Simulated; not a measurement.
# Ga: a two-dimensional strain map

Aim: for Ga, strain the cell in the xy plane and along z independently.

Computed with an electronic-structure code (DFT r2SCAN, scalar-relativistic, plane waves, PAW, unless a step's input says otherwise).

1 further run of the same task is left out (set aside as unsound or not needed). Runs told in other sessions of the task aren't counted.

### 1 The system as given

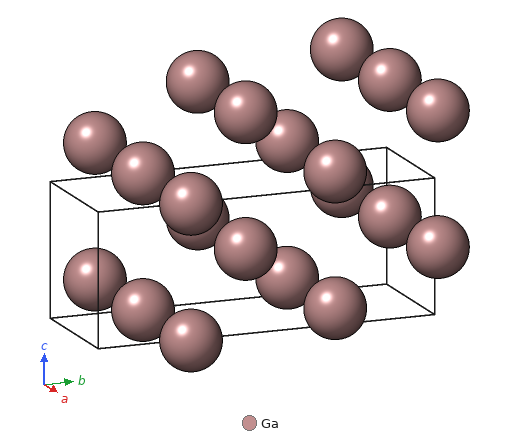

The starting structure, seen slightly off an axis (gallium pink). 2×1×2 cells are drawn. The cell drawn here is the conventional one.

Coordinates:

```cif
data_structure
_symmetry_space_group_name_H-M 'P 1'
_symmetry_Int_Tables_number 1
_cell_length_a 4.3159
_cell_length_b 4.3159
_cell_length_c 3.1700
_cell_angle_alpha 90.000
_cell_angle_beta 90.000
_cell_angle_gamma 140.737
_cell_volume 37.37
loop_
_atom_site_label
_atom_site_type_symbol
_atom_site_fract_x
_atom_site_fract_y
_atom_site_fract_z
_atom_site_occupancy
Ga1 Ga 0.86700 0.13300 0.25000 1
Ga2 Ga 0.13300 0.86700 0.75000 1
```

No relaxation comes first: the listed cell is the starting point.

### 2 Zero of energy

The reference gives a free energy of -7580.3409 eV, pressure -1.49 GPa, largest force 0.242 eV/Å and gap on the mesh none (metal). It was computed beforehand with the settings of the runs below.

### 3 Setting up a two-dimensional strain map

The cell is strained by p along both x and y and by q along z, with fractional coordinates fixed.

### 4 p = -0.050, q = -0.050

The input, input.yaml:

```yaml
crystal:
  lattice:
    - [1.3775, -3.86175, 0.0]
    - [1.3775, 3.86175, 0.0]
    - [0.0, 0.0, 3.0115]
  atoms:
    - { symbol: Ga, position: [0.867, 0.133, 0.25] }
    - { symbol: Ga, position: [0.133, 0.867, 0.75] }
basis:
  ecutwfc: 500
kpoints:
  mp_grid: { grid: [18, 18, 16] }
hamiltonian:
  xc: r2scan
scf:
  occupations: { method: gaussian, width: 0.15 }
output:
  forces: true
  stress: true
  eigenvalues: true
```

Run with:

```
> dft run input.yaml --threads 1 --pin off --max-ram 2560MiB --backend cpu --events-out ev --progress --plain --runs-dir out
```

What it wrote (excerpt; [...] marks lines left out):

```text
Warning: RAYON_NUM_THREADS=1 ignored (pool sized by the plan → 1); use --threads N
[...]
Pseudopotentials: kind: paw
Pseudopotential: Ga, paw, valence charge 13, recommended cutoff 500 eV (meta_gga), Ga.paw
Functional definition: r2SCAN
[...]
Crystal: 2 atoms, lattice volume = 32.040 Å³
Basis set: ecut = 500 eV, 809 PW (Γ), exchange–correlation on 120×120×96 points (64 copies of the dense FFT grid, shifted against one another)
Bands: 17, of which v1, the nominal top of the filled ones, is band 13 counted from 1 (12 counted from 0)
Symmetry: 8 space group operations
Space group: Cmcm (ITA 63), of the structure as read, at distance tolerance 3.2e-5 Å
k-points: 819 of 5184
[...]
SCF iter   1: F=—  HF=-7580.197270 eV  |F-HF|=—  |Δ(HF+E_count)|=         —  Δρ=1.15e-2  dr2=1.80e-2  dr2_τ=3.04e-3  ethr=1.77e-3  ⟨swp⟩=5.0  Hψ=66503  notcnv=0
[...]
SCF iter   7: F=-7580.222071 eV  HF=-7580.222071 eV  |F-HF|=5.00e-9  |Δ(HF+E_count)|=   2.03e-7  Δρ=4.20e-6  dr2=5.46e-9  dr2_τ=3.90e-11  ethr=3.85e-10  ⟨swp⟩=5.5  Hψ=64926  notcnv=0
[...]
SCF converged after 7 iterations
Free energy (F): -7580.222071 eV
[...]
E sigma→0 (E₀):  -7580.218666 eV
Entropy (-TS):   -0.006810 eV (-3.405 meV/atom)
Fermi energy:    12.163946 eV
[...]
--- Forces (eV/Å), atoms counted from 1 ---
  atom   1  Ga     0.00000000     0.31195284     0.00000000
  atom   2  Ga     0.00000000    -0.31195284    -0.00000000
[...]
--- Stress (GPa, compression-positive) ---
        6.086900       0.000000       0.000000
        0.000000      11.106055      -0.000000
        0.000000      -0.000000      14.150134
  P = ⅓ Tr σ = 10.4477 GPa (104.477 kbar)
--- Band table (eV; the first three rows and the last of 819) ---
  k-point 0: bands = ["-4.0307", "-3.9654", "-3.8713", "-3.8668", "-3.5574", "-3.5288", "-3.4915", "-3.4670", "-3.4644", "-3.2378", "-1.0985", "9.0261", "10.9530", "15.3125", "19.4856", "21.2891", "22.3208"]
[...]
```

Wall time 60 s (1 thread of Arm Neoverse V1, shared host); peak memory 0.76 GiB.

### 5 p = -0.050, q = 0.000

input.yaml, as its differences from that of step 4:

```diff
@@ -4,3 +4,3 @@
     - [1.3775, 3.86175, 0.0]
-    - [0.0, 0.0, 3.0115]
+    - [0.0, 0.0, 3.17]
   atoms:
```

Run with:

```
> dft run input.yaml --threads 1 --pin off --max-ram 2560MiB --backend cpu --events-out ev --progress --plain --runs-dir out
```

What it wrote (excerpt; [...] marks lines left out):

```text
[...]
SCF converged after 7 iterations
Free energy (F): -7580.327999 eV
[...]
E sigma→0 (E₀):  -7580.324917 eV
Entropy (-TS):   -0.006164 eV (-3.082 meV/atom)
Fermi energy:    11.257361 eV
[...]
--- Forces (eV/Å), atoms counted from 1 ---
  atom   1  Ga     0.00000000     0.22481345     0.00000000
  atom   2  Ga     0.00000000    -0.22481345     0.00000000
[...]
--- Stress (GPa, compression-positive) ---
        3.415524       0.000000       0.000000
        0.000000       6.248182       0.000000
        0.000000       0.000000       6.345096
  P = ⅓ Tr σ = 5.3363 GPa (53.363 kbar)
--- Band table (eV; the first three rows and the last of 819) ---
  k-point 0: bands = ["-4.7033", "-4.6921", "-4.5935", "-4.5882", "-4.2804", "-4.2739", "-4.2280", "-4.2139", "-4.1881", "-4.0074", "-1.4313", "8.7105", "10.3158", "13.3621", "17.5697", "20.9249", "21.9123"]
[...]
```

Run time: 60 s. Hardware: 1 thread of Arm Neoverse V1, shared host; peak memory 0.79 GiB.

### 6 Point p = -0.050, q = 0.050

input.yaml, as its differences from that of step 5:

```diff
@@ -4,3 +4,3 @@
     - [1.3775, 3.86175, 0.0]
-    - [0.0, 0.0, 3.17]
+    - [0.0, 0.0, 3.3285]
   atoms:
```

Run with:

```
> dft run input.yaml --threads 1 --pin off --max-ram 2560MiB --backend cpu --events-out ev --progress --plain --runs-dir out
```

What it wrote (excerpt; [...] marks lines left out):

```text
Warning: RAYON_NUM_THREADS=1 ignored (pool sized by the plan → 1); use --threads N
[...]
[... 3 set-up lines as earlier in the session ...]
[...]
Crystal: 2 atoms, lattice volume = 35.412 Å³
Basis set: ecut = 500 eV, 891 PW (Γ), exchange–correlation on 120×120×100 points (64 copies of the dense FFT grid, shifted against one another)
Bands: 17, of which v1, the nominal top of the filled ones, is band 13 counted from 1 (12 counted from 0)
[... 1 set-up line as earlier in the session ...]
Space group: Cmcm (ITA 63), of the structure as read, at distance tolerance 3.3e-5 Å
k-points: 819 of 5184
[...]
SCF iter   1: F=—  HF=-7580.346255 eV  |F-HF|=—  |Δ(HF+E_count)|=         —  Δρ=1.11e-2  dr2=1.83e-2  dr2_τ=1.81e-3  ethr=1.77e-3  ⟨swp⟩=5.0  Hψ=64546  notcnv=0
[...]
SCF iter   7: F=-7580.365977 eV  HF=-7580.365977 eV  |F-HF|=1.55e-9  |Δ(HF+E_count)|=   1.76e-7  Δρ=4.99e-6  dr2=1.14e-8  dr2_τ=4.92e-11  ethr=3.85e-10  ⟨swp⟩=5.6  Hψ=64900  notcnv=0
[...]
SCF converged after 7 iterations
Free energy (F): -7580.365977 eV
[...]
E sigma→0 (E₀):  -7580.362438 eV
Entropy (-TS):   -0.007078 eV (-3.539 meV/atom)
Fermi energy:    10.440187 eV
[...]
--- Forces (eV/Å), atoms counted from 1 ---
  atom   1  Ga     0.00000000     0.13971507     0.00000000
  atom   2  Ga     0.00000000    -0.13971507     0.00000000
[...]
--- Stress (GPa, compression-positive) ---
        1.055187       0.000000       0.000000
        0.000000       2.892983       0.000000
        0.000000       0.000000       1.242630
  P = ⅓ Tr σ = 1.7303 GPa (17.303 kbar)
--- Band table (eV; the first three rows and the last of 819) ---
  k-point 0: bands = ["-5.3446", "-5.3248", "-5.2523", "-5.2505", "-4.9478", "-4.9423", "-4.9009", "-4.8926", "-4.8569", "-4.7095", "-1.7332", "8.4304", "9.6027", "11.7037", "16.0183", "20.5839", "21.5249"]
[...]
```

Wall time 68 s (1 thread of Arm Neoverse V1, shared host); peak memory 0.81 GiB.

### 7 At p = 0.000, q = -0.050

input.yaml, as its differences from that of step 6:

```diff
@@ -2,5 +2,5 @@
   lattice:
-    - [1.3775, -3.86175, 0.0]
-    - [1.3775, 3.86175, 0.0]
-    - [0.0, 0.0, 3.3285]
+    - [1.45, -4.065, 0.0]
+    - [1.45, 4.065, 0.0]
+    - [0.0, 0.0, 3.0115]
   atoms:
@@ -20 +20,5 @@
   eigenvalues: true
+  write_density: true
+  write_potential: true
+  elf: true
+  volumetric_format: npy
```

Run with:

```
> dft run input.yaml --threads 1 --pin off --max-ram 2560MiB --backend cpu --events-out ev --progress --plain --runs-dir out
```

What it wrote (excerpt; [...] marks lines left out):

```text
[...]
SCF converged after 7 iterations
Free energy (F): -7580.309030 eV
[...]
E sigma→0 (E₀):  -7580.304988 eV
Entropy (-TS):   -0.008084 eV (-4.042 meV/atom)
Fermi energy:    10.570676 eV
[...]
--- Forces (eV/Å), atoms counted from 1 ---
  atom   1  Ga     0.00000000     0.27859489     0.00000000
  atom   2  Ga    -0.00000000    -0.27859489     0.00000000
[...]
--- Stress (GPa, compression-positive) ---
       -1.345910       0.000000       0.000000
        0.000000       2.275364      -0.000000
        0.000000      -0.000000       4.776217
  P = ⅓ Tr σ = 1.9019 GPa (19.019 kbar)
--- Band table (eV; the first three rows and the last of 819) ---
  k-point 0: bands = ["-5.3522", "-5.2687", "-5.2144", "-5.1941", "-4.9921", "-4.9565", "-4.9396", "-4.9339", "-4.9081", "-4.7279", "-1.7584", "7.5520", "8.8030", "14.7007", "18.3607", "18.6260", "19.3443"]
[...]
```

It took 94 s on 1 thread of Arm Neoverse V1, shared host; peak memory 0.82 GiB.

Axes a, b and c in the maps are those of this run's conventional cell (a, b, c = 2.900, 8.130, 3.011 Å).

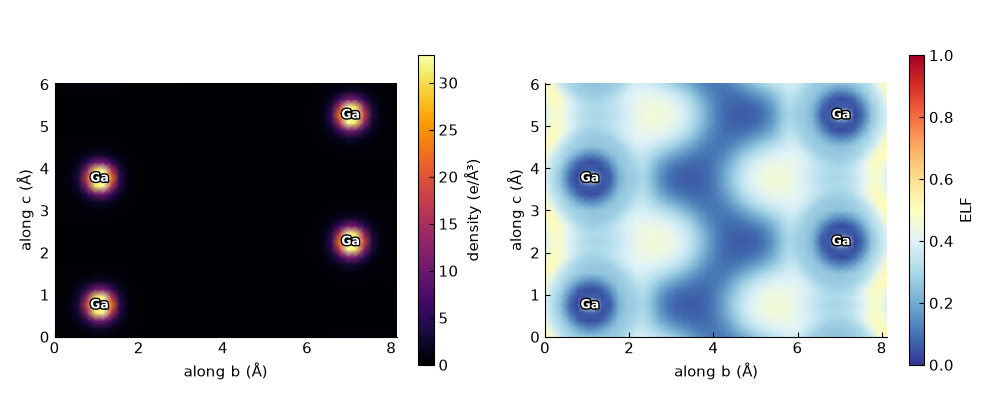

Density (left) and ELF (right) in a lattice plane of the grid's cell (edges 8.13 and 3.01 Å, at 0.000 of the third edge), which holds Ga. Only atoms in the plane are labelled; the density scale stops at 32.92 e/Å³. Both are smooth fields of the valence electrons: close to the nuclei they are not physical.

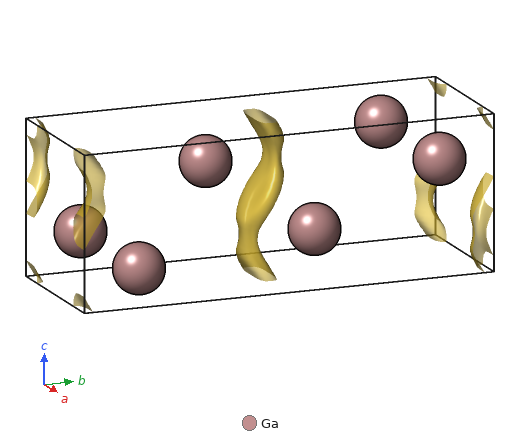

Surface of ELF = 0.46, drawn in one cell.

The highest ELF values outside the cores: 0.52 on the Ga–Ga line, 1.3 Å from Ga.

### 8 At p = 0.000, q = 0.050

input.yaml, as its differences from that of step 7:

```diff
@@ -4,3 +4,3 @@
     - [1.45, 4.065, 0.0]
-    - [0.0, 0.0, 3.0115]
+    - [0.0, 0.0, 3.3285]
   atoms:
@@ -20,5 +20 @@
   eigenvalues: true
-  write_density: true
-  write_potential: true
-  elf: true
-  volumetric_format: npy
```

Run with:

```
> dft run input.yaml --threads 1 --pin off --max-ram 2560MiB --backend cpu --events-out ev --progress --plain --runs-dir out
```

What it wrote (excerpt; [...] marks lines left out):

```text
Warning: RAYON_NUM_THREADS=1 ignored (pool sized by the plan → 1); use --threads N
[...]
[... 3 set-up lines as earlier in the session ...]
[...]
Crystal: 2 atoms, lattice volume = 39.238 Å³
Basis set: ecut = 500 eV, 975 PW (Γ), exchange–correlation on 128×128×100 points (64 copies of the dense FFT grid, shifted against one another)
Bands: 17, of which v1, the nominal top of the filled ones, is band 13 counted from 1 (12 counted from 0)
[... 1 set-up line as earlier in the session ...]
Space group: Cmcm (ITA 63), of the structure as read, at distance tolerance 3.4e-5 Å
k-points: 819 of 5184
[...]
SCF iter   1: F=—  HF=-7580.314576 eV  |F-HF|=—  |Δ(HF+E_count)|=         —  Δρ=1.08e-2  dr2=1.77e-2  dr2_τ=9.84e-4  ethr=1.77e-3  ⟨swp⟩=5.0  Hψ=63150  notcnv=0
[...]
SCF iter   7: F=-7580.326495 eV  HF=-7580.326495 eV  |F-HF|=1.02e-9  |Δ(HF+E_count)|=   2.50e-7  Δρ=9.27e-6  dr2=6.63e-8  dr2_τ=1.85e-10  ethr=3.85e-10  ⟨swp⟩=5.5  Hψ=64012  notcnv=0
[...]
SCF converged after 7 iterations
Free energy (F): -7580.326495 eV
[...]
E sigma→0 (E₀):  -7580.322501 eV
Entropy (-TS):   -0.007988 eV (-3.994 meV/atom)
Fermi energy:    9.079349 eV
[...]
--- Forces (eV/Å), atoms counted from 1 ---
  atom   1  Ga     0.00000000     0.18188180     0.00000000
  atom   2  Ga     0.00000000    -0.18188180     0.00000000
[...]
--- Stress (GPa, compression-positive) ---
       -4.836561       0.000000       0.000000
        0.000000      -4.000546       0.000000
        0.000000       0.000000      -2.983212
  P = ⅓ Tr σ = -3.9401 GPa (-39.401 kbar)
--- Band table (eV; the first three rows and the last of 819) ---
  k-point 0: bands = ["-6.5598", "-6.5553", "-6.4862", "-6.4729", "-6.2718", "-6.2695", "-6.2317", "-6.2291", "-6.2069", "-6.0757", "-2.3147", "7.0207", "7.6988", "11.1628", "15.1952", "17.7329", "18.6258"]
[...]
```

Wall time 75 s (1 thread of Arm Neoverse V1, shared host); peak memory 0.86 GiB.

[end of part 1 of 2]
